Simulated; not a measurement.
# Electron bands of ZrCl

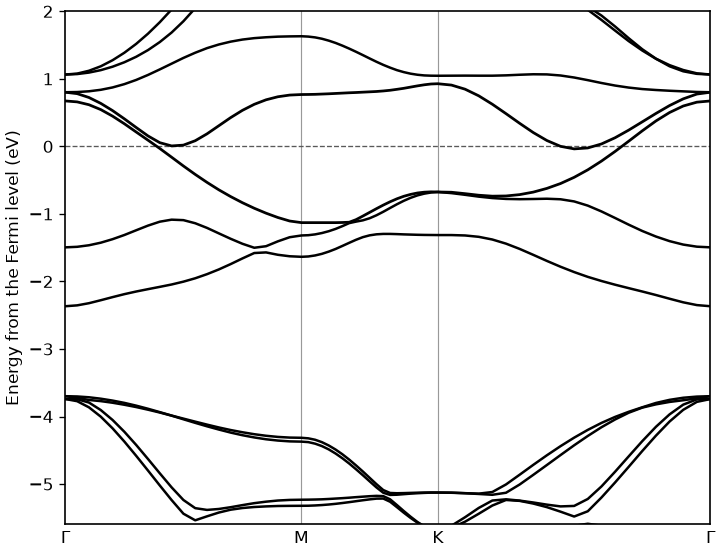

A single layer of ZrCl with a hexagonal cell, 6.1 Å from its lowest to its highest nuclei, with a = 3.351 Å in the plane. The bands below were computed with PBE (a plane-wave cutoff of 420 eV and 9 × 9 × 1 k-points). Zero is the Fermi level.

Two bands cross the Fermi level on these lines, so there is no gap. The lowest of them runs from −1.13 eV at M to 0.67 eV at Γ. Another, higher up, runs from −0.04 eV between K and Γ (about 50 % of the way from K) to 0.93 eV at K.

Run time: 1.9 s on 4 threads of AMD EPYC 9R14 (Zen 4), shared host (SCF and bands, PBE, ZrCl, 4 atoms, k-mesh 9×9×1, cutoff 420 eV).
